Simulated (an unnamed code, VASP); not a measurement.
# CuI: VASP beside the unnamed code

Aim: how closely do two programs agree when they are given the same cell, functional and k mesh?

Method: plane waves, with VASP 6.6.1 beside it; zone-centre phonons at PBEsol and zone-centre phonons at PBEsol with D3(BJ), in the unnamed code.

The database entry behind the starting cell differs from later determinations by our own check (about 0.4 % short), so it need not match the best structure at ambient conditions.

## Step 1: Starting point

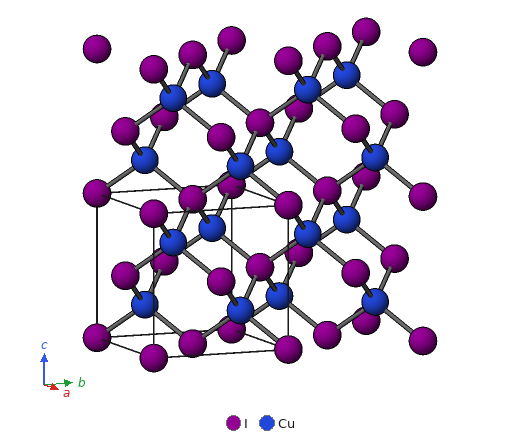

The starting structure, seen slightly off an axis (iodine purple, copper blue). 1×2×2 cells are drawn. This picture shows the conventional cell, with its axes. Bonds to atoms that aren't drawn are left out. Some periodic images of atoms are drawn too.

## Step 2: VASP: zone-centre phonons, PBEsol

Second derivatives magnify differences that forces hide, and they need a tight electronic threshold.

Lines of VASP's logs that name or quote its potential files are left out.

File INCAR:

```
SYSTEM = CuI
PREC = Accurate
ENCUT = 450
EDIFF = 1E-08
NELM = 100
ISMEAR = 0
SIGMA = 0.03
LREAL = .FALSE.
ALGO = Normal
GGA = PS
NBANDS = 15
LASPH = .TRUE.
LORBIT = 11
LWAVE = .FALSE.
LCHARG = .FALSE.
KPAR = 4
IBRION = 8
LEPSILON = .TRUE.
LPEAD = .TRUE.
ISIF = 2
```

File POSCAR:

```
CuI
1.0
    0.0000000000      2.9689493459      2.9689493459
    2.9689493459      0.0000000000      2.9689493459
    2.9689493459      2.9689493459      0.0000000000
I Cu
1 1
Direct
    0.0000000000      0.0000000000      0.0000000000
    0.7500000000      0.7500000000      0.7500000000
```

File KPOINTS:

```
Automatic mesh
0
Gamma
10 10 10
0 0 0
```

PAW data sets: I and Cu (PBE family, release 64).

Run with:

```console
> mpirun -np 4 vasp_std
```

Numbers of over 12 decimals in the logs are rounded to 6 here.

The program printed:

```text
[banner, memory and clock lines left out]
running    4 mpi-ranks, on    1 nodes
 distrk:  each k-point on    1 cores,    4 groups
 distr:  one band on    1 cores,    1 groups

 POSCAR found type information on POSCAR I Cu
 POSCAR found :  2 types and       2 ions
|                                                                             |
|               ----> ADVICE to this user running VASP <----                  |
|                                                                             |
|     You enforced a specific xc type in the INCAR file but a different       |
|     [... a line on the potential file left out ...]
|     I HOPE YOU KNOW WHAT YOU ARE DOING!                                     |
|                                                                             |

 LDA part: xc-table for (Slater+PW92), standard interpolation
 POSCAR, INCAR and KPOINTS ok, starting setup
 FFT: planning ... GRIDC
 FFT: planning ... GRID_SOFT
 FFT: planning ... GRID
 WAVECAR not read
 entering main loop
       N       E                     dE             d eps       ncg     rms          rms(c)
DAV:   1     0.889073621014E+02    0.88907E+02   -0.69241E+03  1410   0.114E+03
DAV:   2    -0.118695176940E+01   -0.90094E+02   -0.82118E+02  1466   0.229E+02
DAV:   3    -0.650660318519E+01   -0.53197E+01   -0.52403E+01  1900   0.601E+01
DAV:   4    -0.665696587141E+01   -0.15036E+00   -0.15029E+00  1651   0.950E+00
DAV:   5    -0.666479342420E+01   -0.78276E-02   -0.78274E-02  2224   0.243E+00    0.635E+00
DAV:   6    -0.657209653369E+01    0.92697E-01   -0.45883E+00  1438   0.598E+01    0.411E+00
DAV:   7    -0.632302390360E+01    0.24907E+00   -0.10553E+00  1543   0.366E+01    0.177E+00
DAV:   8    -0.632441288570E+01   -0.13890E-02   -0.68401E-02  2137   0.483E+00    0.661E-01
DAV:   9    -0.631982046423E+01    0.45924E-02   -0.16369E-02  1707   0.376E+00    0.243E-01
DAV:  10    -0.631991829994E+01   -0.97836E-04   -0.78187E-04  1810   0.223E-01    0.197E-01
DAV:  11    -0.631983299682E+01    0.85303E-04   -0.24877E-04  1847   0.506E-01    0.471E-02
DAV:  12    -0.631983695281E+01   -0.39560E-05   -0.15165E-04  2311   0.283E-01    0.442E-02
DAV:  13    -0.631983796697E+01   -0.10142E-05   -0.92793E-06  1564   0.211E-02    0.395E-02
DAV:  14    -0.631983765938E+01    0.30759E-06   -0.14103E-06  2227   0.178E-02    0.789E-03
DAV:  15    -0.631983704427E+01    0.61511E-06   -0.12465E-06  2057   0.343E-02    0.110E-02
DAV:  16    -0.631983673958E+01    0.30469E-06   -0.53159E-07  2219   0.171E-02    0.186E-03
DAV:  17    -0.631983674961E+01   -0.10026E-07   -0.33972E-08  1690   0.374E-03    0.491E-04
DAV:  18    -0.631983678013E+01   -0.30521E-07   -0.46955E-09   978   0.214E-03    0.726E-04
DAV:  19    -0.631983678748E+01   -0.73478E-08   -0.24108E-09   845   0.105E-03
   1 F= -.63198368E+01 E0= -.63198368E+01  d E =-.100127E-12
 Linear response reoptimize wavefunctions to high precision
DAV:   1    -0.631983678430E+01    0.31785E-08   -0.16754E-09  1205   0.468E-04
DAV:   2    -0.631983678427E+01    0.30468E-10   -0.32560E-10   796   0.216E-04
 Linear response to external field (no local field effect), progress :
  Direction:   1
       N       E                     dE             d eps       ncg     rms          rms(c)
RMM:   1    -0.447373858906E+00   -0.44737E+00    0.57813E-01   859   0.193E+01
RMM:   2    -0.937069962304E+00   -0.48970E+00    0.11075E-01  1163   0.272E+00
RMM:   3    -0.966162950044E+00   -0.29093E-01    0.48570E-04  1218   0.114E+00
RMM:   4    -0.969580124576E+00   -0.34172E-02   -0.22264E-03  1334   0.413E-01
RMM:   5    -0.969930663326E+00   -0.35054E-03   -0.50662E-04  1293   0.119E-01
RMM:   6    -0.969939306458E+00   -0.86431E-05   -0.35235E-05  1298   0.373E-02
RMM:   7    -0.969940301593E+00   -0.99514E-06   -0.49495E-06  1317   0.129E-02
RMM:   8    -0.969940444163E+00   -0.14257E-06   -0.77183E-07  1287   0.488E-03
RMM:   9    -0.969940460375E+00   -0.16212E-07   -0.11694E-07  1148   0.164E-03
RMM:  10    -0.969940462857E+00   -0.24826E-08   -0.34477E-08   961   0.632E-04
 change of polarisation eV/A/(eV/A) component  1 :     1.940     0.813     0.228
 dielectric tensor                  component  1 :     7.707     2.810     0.790
 Linear response to external field (no local field effect), progress :
  Direction:   2
       N       E                     dE             d eps       ncg     rms          rms(c)
RMM:   1    -0.487872429417E+00   -0.48787E+00    0.67590E-01   860   0.191E+01
RMM:   2    -0.101847362099E+01   -0.53060E+00    0.12107E-01  1175   0.280E+00
RMM:   3    -0.105035416850E+01   -0.31881E-01   -0.39955E-03  1236   0.119E+00
RMM:   4    -0.105400375227E+01   -0.36496E-02   -0.17934E-03  1331   0.395E-01
RMM:   5    -0.105438244191E+01   -0.37869E-03   -0.61845E-04  1298   0.123E-01
RMM:   6    -0.105439116440E+01   -0.87225E-05   -0.36711E-05  1294   0.362E-02
RMM:   7    -0.105439225371E+01   -0.10893E-05   -0.50948E-06  1321   0.129E-02
RMM:   8    -0.105439238290E+01   -0.12919E-06   -0.67383E-07  1274   0.462E-03
RMM:   9    -0.105439239838E+01   -0.15486E-07   -0.37258E-08  1162   0.152E-03
RMM:  10    -0.105439240430E+01   -0.59176E-08   -0.30335E-09   963   0.550E-04
 change of polarisation eV/A/(eV/A) component  2 :     0.813     2.109    -0.343
 dielectric tensor                  component  2 :     2.811     8.291    -1.187
[...]
N       E                     dE             d eps       ncg     rms          rms(c)
RMM:   1    -0.411941468301E+00   -0.41194E+00    0.48930E-01  3100   0.182E+01
RMM:   2    -0.840609527145E+00   -0.42867E+00    0.92039E-02  4185   0.259E+00    0.130E+00
RMM:   3    -0.828100515776E+00    0.12509E-01   -0.24020E-02  7957   0.155E+00    0.777E-01
RMM:   4    -0.848941038328E+00   -0.20841E-01   -0.43363E-02  9477   0.128E+00    0.173E-01
RMM:   5    -0.853839214980E+00   -0.48982E-02   -0.24778E-03  8500   0.328E-01    0.796E-02
RMM:   6    -0.859893985310E+00   -0.60548E-02   -0.36085E-04  8724   0.150E-01    0.260E-02
RMM:   7    -0.859668530444E+00    0.22545E-03   -0.39033E-05  8922   0.495E-02    0.225E-02
RMM:   8    -0.860194283650E+00   -0.52575E-03   -0.17968E-05  8414   0.267E-02    0.732E-03
RMM:   9    -0.860280693741E+00   -0.86410E-04    0.29078E-05  8549   0.142E-02    0.471E-03
RMM:  10    -0.860240503955E+00    0.40190E-04   -0.21670E-06  9415   0.514E-03    0.145E-03
RMM:  11    -0.860217412419E+00    0.23092E-04    0.57407E-07  8980   0.156E-03    0.770E-04
RMM:  12    -0.860221110899E+00   -0.36985E-05    0.26210E-09  9278   0.634E-04    0.145E-04
RMM:  13    -0.860222895653E+00   -0.17848E-05    0.37264E-07  9245   0.249E-04    0.573E-05
RMM:  14    -0.860224352886E+00   -0.14572E-05   -0.17846E-07  7474   0.112E-04    0.623E-06
 change of polarisation eV/A/(eV/A) component  2 :     0.283     1.622     0.138
 dielectric tensor                  component  2 :     0.977     6.608     0.478
 Linear response to external field, progress :
  Direction:   3
       N       E                     dE             d eps       ncg     rms          rms(c)
RMM:   1    -0.412528487181E+00   -0.41253E+00    0.48343E-01  3099   0.182E+01
RMM:   2    -0.840615561686E+00   -0.42809E+00    0.92002E-02  4186   0.259E+00    0.130E+00
RMM:   3    -0.828096677041E+00    0.12519E-01   -0.23987E-02  7955   0.155E+00    0.777E-01
RMM:   4    -0.848947060845E+00   -0.20850E-01   -0.43418E-02  9481   0.128E+00    0.173E-01
RMM:   5    -0.853833826061E+00   -0.48868E-02   -0.24823E-03  8498   0.329E-01    0.797E-02
RMM:   6    -0.859893539444E+00   -0.60597E-02   -0.36372E-04  8723   0.150E-01    0.260E-02
RMM:   7    -0.859666828407E+00    0.22671E-03   -0.41061E-05  8936   0.493E-02    0.225E-02
RMM:   8    -0.860219364177E+00   -0.55254E-03   -0.13983E-05  8472   0.258E-02    0.674E-03
RMM:   9    -0.860276565438E+00   -0.57201E-04    0.26253E-05  8547   0.136E-02    0.470E-03
RMM:  10    -0.860239845136E+00    0.36720E-04   -0.23471E-06  9332   0.506E-03    0.158E-03
RMM:  11    -0.860217121214E+00    0.22724E-04    0.27714E-07  9023   0.154E-03    0.684E-04
RMM:  12    -0.860221070188E+00   -0.39490E-05    0.11905E-07  9250   0.637E-04    0.137E-04
RMM:  13    -0.860222913886E+00   -0.18437E-05    0.38693E-07  9231   0.246E-04    0.477E-05
RMM:  14    -0.860224401102E+00   -0.14872E-05   -0.15483E-07  7531   0.112E-04    0.787E-06
 change of polarisation eV/A/(eV/A) component  3 :     0.227     0.266     1.622
 dielectric tensor                  component  3 :     0.785     0.919     6.608
 Linear response DOF=           2
 Linear response progress:
  Degree of freedom:   1/  2
       N       E                     dE             d eps       ncg     rms          rms(c)
RMM:   1    -0.761211273106E-01   -0.76121E-01    0.89043E-02 11579   0.224E+00
RMM:   2    -0.767904190090E-01   -0.66929E-03   -0.63566E-03  7887   0.934E-01    0.104E-01
RMM:   3    -0.774505954676E-01   -0.66018E-03   -0.24455E-03  8855   0.329E-01    0.436E-02
RMM:   4    -0.775249939096E-01   -0.74398E-04   -0.22545E-04  9011   0.101E-01    0.441E-02
RMM:   5    -0.776106756156E-01   -0.85682E-04   -0.29602E-05  8886   0.376E-02    0.361E-03
RMM:   6    -0.775964951378E-01    0.14180E-04   -0.30938E-06  8920   0.114E-02    0.148E-03
RMM:   7    -0.775834213559E-01    0.13074E-04   -0.33541E-07  8953   0.457E-03    0.749E-04
RMM:   8    -0.775802070778E-01    0.32143E-05   -0.13079E-07  8625   0.206E-03    0.722E-04
RMM:   9    -0.775798202228E-01    0.38685E-06   -0.25845E-08  9295   0.880E-04    0.608E-04
RMM:  10    -0.775802670758E-01   -0.44685E-06   -0.14559E-08  9213   0.288E-04    0.312E-04
RMM:  11    -0.775801359985E-01    0.13108E-06   -0.43694E-09  8997   0.134E-04    0.120E-04
RMM:  12    -0.775800575697E-01    0.78429E-07    0.15592E-08  9282   0.575E-05    0.749E-05
RMM:  13    -0.775799923794E-01    0.65190E-07   -0.73145E-09  8887   0.397E-05    0.438E-06
RMM:  14    -0.775799533706E-01    0.39009E-07   -0.24300E-09  9576   0.302E-05    0.147E-05
RMM:  15    -0.775799676556E-01   -0.14285E-07   -0.10040E-09  8859   0.232E-05    0.493E-06
RMM:  16    -0.775799681586E-01   -0.50294E-09    0.12776E-10  8272   0.210E-05    0.116E-06
 first order change of Fermi-energy   0.29020E-03
 force on displaced ion       1 direction 1 :  -3.291   0.000   0.000
 Born effective charge ion    1 direction 1 :  -1.006   0.000   0.000
 Linear response progress:
  Degree of freedom:   2/  2
       N       E                     dE             d eps       ncg     rms          rms(c)
RMM:   1    -0.246544712489E+00   -0.24654E+00   -0.12488E-01  7337   0.482E+00
RMM:   2    -0.246348112311E+00    0.19660E-03   -0.75399E-03  7095   0.987E-01    0.815E-02
RMM:   3    -0.246661495102E+00   -0.31338E-03   -0.88558E-04  8013   0.234E-01    0.488E-02
RMM:   4    -0.247010933986E+00   -0.34944E-03   -0.85793E-05  8473   0.747E-02    0.485E-03
RMM:   5    -0.247002310727E+00    0.86233E-05   -0.53118E-06  8553   0.176E-02    0.345E-03
RMM:   6    -0.247000424378E+00    0.18863E-05   -0.47961E-07  8720   0.677E-03    0.149E-03
RMM:   7    -0.247005681460E+00   -0.52571E-05   -0.11995E-07  8697   0.268E-03    0.773E-04
RMM:   8    -0.247003197615E+00    0.24838E-05   -0.17004E-08  8814   0.870E-04    0.283E-04
RMM:   9    -0.247002519081E+00    0.67853E-06   -0.28717E-09  8806   0.316E-04    0.359E-05
RMM:  10    -0.247002821719E+00   -0.30264E-06   -0.24307E-09  8718   0.150E-04    0.225E-05
RMM:  11    -0.247002884241E+00   -0.62521E-07   -0.77196E-10  9016   0.660E-05    0.436E-06
RMM:  12    -0.247002919011E+00   -0.34770E-07   -0.86796E-10  8863   0.393E-05    0.795E-06
RMM:  13    -0.247002922793E+00   -0.37823E-08   -0.16654E-09  8982   0.302E-05    0.198E-06
 first order change of Fermi-energy  -0.36934E-04
 force on displaced ion       2 direction 1 :  -3.300   0.000   0.000
 Born effective charge ion    2 direction 1 :   1.005   0.000   0.000
 Born effective charges drift removed
 Linear response finished
```

From OUTCAR (step 2):

```text
ion  position               nearest neighbor table
   1  0.000  0.000  0.000-   2 2.57   2 2.57   2 2.57   2 2.57
   2  0.750  0.750  0.750-   1 2.57   1 2.57   1 2.57   1 2.57

  LATTYP: Found a face centered cubic cell.
 ALAT       =     5.9378986918

 Subroutine GETGRP returns: Found 24 space group operations
 (whereof 24 operations were pure point group operations)

The static configuration has the point symmetry T_d .

 Found     47 irreducible k-points:

   k-points           NKPTS =     47   k-points in BZ     NKDIM =     47   number of bands    NBANDS=     15

   dimension x,y,z NGX =    30 NGY =   30 NGZ =   30
   dimension x,y,z NGXF=    60 NGYF=   60 NGZF=   60

   ENCUT  =  450.0 eV  33.07 Ry    5.75 a.u.   7.26  7.26  7.26*2*pi/ulx,y,z

   NELECT =      18.0000    total number of electrons

 k-points in reciprocal lattice and weights: Automatic mesh
   0.00000000  0.00000000  0.00000000       0.001
   0.10000000  0.00000000  0.00000000       0.008
   0.20000000  0.00000000  0.00000000       0.008
   0.30000000  0.00000000  0.00000000       0.008
   0.40000000  0.00000000  0.00000000       0.008
   0.50000000  0.00000000  0.00000000       0.004
   0.10000000  0.10000000  0.00000000       0.006
   0.20000000  0.10000000  0.00000000       0.024
   0.30000000  0.10000000  0.00000000       0.024
[...]
-0.30000000  0.40000000  0.20000000       0.024
  -0.30000000  0.50000000  0.20000000       0.012

 average (electrostatic) potential at core
       1 -91.7025       2 -65.3000

  Total       -0.0006545     -0.0006545     -0.0006545     -0.0000000     -0.0000000      0.0000000
  in kB       -0.0200341     -0.0200341     -0.0200341     -0.0000000     -0.0000000      0.0000000
  external PRESSURE =      -0.0200341 kB  Pullay stress =       0.0000000 kB

  energy-cutoff  :      450.00
  volume of cell :       52.34
      direct lattice vectors                 reciprocal lattice vectors
     0.000000000  2.968949346  2.968949346    -0.168409744  0.168409744  0.168409744
     2.968949346  0.000000000  2.968949346     0.168409744 -0.168409744  0.168409744
     2.968949346  2.968949346  0.000000000     0.168409744  0.168409744 -0.168409744

 POSITION                                       TOTAL-FORCE (eV/Angst)
 -----------------------------------------------------------------------------------
      0.00000      0.00000      0.00000         0.000000      0.000000      0.000000
      4.45342      4.45342      4.45342        -0.000000     -0.000000     -0.000000
 -----------------------------------------------------------------------------------
    total drift:                               -0.000001     -0.000001     -0.000001

 MACROSCOPIC STATIC DIELECTRIC TENSOR (including local field effects in DFT)
 ------------------------------------------------------
           6.608484    -0.000000     0.000000
          -0.000000     6.608484     0.000000
           0.000000    -0.000000     6.608484
 ------------------------------------------------------

 PIEZOELECTRIC TENSOR (including local field effects)  for field in x, y, z        (C/m^2)
          XX          YY          ZZ          XY          YZ          ZX
  --------------------------------------------------------------------------------
  x     0.00000     0.00000    -0.00000     0.00000    -0.31640     0.00000
  y    -0.00000     0.00000     0.00000     0.00000     0.00000    -0.31640
  z     0.00000    -0.00000     0.00000    -0.31640     0.00000     0.00000

 BORN EFFECTIVE CHARGES (including local field effects) (in |e|, cummulative output)
 ---------------------------------------------------------------------------------
 ion    1
    1    -1.00581     0.00000     0.00000
    2     0.00000    -1.00581     0.00000
    3    -0.00000    -0.00000    -1.00581
 ion    2
    1     1.00581    -0.00000    -0.00000
    2    -0.00000     1.00581    -0.00000
    3     0.00000     0.00000     1.00581

 Eigenvectors and eigenvalues of the dynamical matrix
 ----------------------------------------------------

   1 f  =    4.362099 THz    27.407878 2PiTHz  145.503968 cm-1    18.040185 meV
             X         Y         Z           dx          dy          dz
      0.000000  0.000000  0.000000     0.577126   -0.000000    0.000000
      4.453424  4.453424  4.453424    -0.816655    0.000000    0.000000

   2 f  =    4.362099 THz    27.407878 2PiTHz  145.503968 cm-1    18.040185 meV
             X         Y         Z           dx          dy          dz
      0.000000  0.000000  0.000000    -0.000000   -0.577126    0.000000
      4.453424  4.453424  4.453424     0.000000    0.816655    0.000000

   3 f  =    4.362099 THz    27.407878 2PiTHz  145.503968 cm-1    18.040185 meV
             X         Y         Z           dx          dy          dz
      0.000000  0.000000  0.000000     0.000000    0.000000   -0.577126
      4.453424  4.453424  4.453424     0.000000   -0.000000    0.816655

   4 f/i=    0.002719 THz     0.017086 2PiTHz    0.090706 cm-1     0.011246 meV
             X         Y         Z           dx          dy          dz
      0.000000  0.000000  0.000000    -0.014720    0.174612    0.797634
      4.453424  4.453424  4.453424    -0.010403    0.123398    0.563684

   5 f/i=    0.002719 THz     0.017086 2PiTHz    0.090706 cm-1     0.011246 meV
             X         Y         Z           dx          dy          dz
      0.000000  0.000000  0.000000     0.816486   -0.004338    0.016018
      4.453424  4.453424  4.453424     0.577007   -0.003066    0.011320

   6 f/i=    0.002719 THz     0.017086 2PiTHz    0.090706 cm-1     0.011246 meV
             X         Y         Z           dx          dy          dz
      0.000000  0.000000  0.000000    -0.007662   -0.797758    0.174498
      4.453424  4.453424  4.453424    -0.005415   -0.563771    0.123317

 MACROSCOPIC STATIC DIELECTRIC TENSOR IONIC CONTRIBUTION
 ------------------------------------------------------
           1.061401     0.000000     0.000000
           0.000000     1.061401     0.000000
           0.000000     0.000000     1.061401
 ------------------------------------------------------

 ELASTIC MODULI CONTR FROM IONIC RELAXATION (kBar)
 Direction    XX          YY          ZZ          XY          YZ          ZX
 --------------------------------------------------------------------------------
 XX          -0.0000     -0.0000     -0.0000      0.0000     -0.0000     -0.0000
 YY          -0.0000     -0.0000     -0.0000      0.0000      0.0000      0.0000
 ZZ          -0.0000     -0.0000     -0.0000      0.0000      0.0000     -0.0000
 XY           0.0000      0.0000      0.0000   -181.5060     -0.0000     -0.0000
 YZ          -0.0000      0.0000      0.0000     -0.0000   -181.5060     -0.0000
 ZX          -0.0000      0.0000     -0.0000     -0.0000     -0.0000   -181.5060
 --------------------------------------------------------------------------------

 PIEZOELECTRIC TENSOR IONIC CONTR  for field in x, y, z        (C/m^2)
          XX          YY          ZZ          XY          YZ          ZX
  --------------------------------------------------------------------------------
  x     0.00000    -0.00000    -0.00000     0.00000     0.41301     0.00000
  y     0.00000    -0.00000     0.00000     0.00000     0.00000     0.41301
  z    -0.00000    -0.00000    -0.00000     0.41301     0.00000     0.00000
```

(Part 1 of 2 ends here.)

[Lines on the potential files, build, host, timing and source positions are cut from VASP's logs without a mark.]

[Logs are printed without paths, hosts, clocks, repeated set-up lines and the standing remarks that a program may print on its own settings, such as how far it seeks lower states.]

[Hosts, paths, dates, database ids (printed as entryN), source tags and the programs' standing remarks are cut or masked in the printed files.]
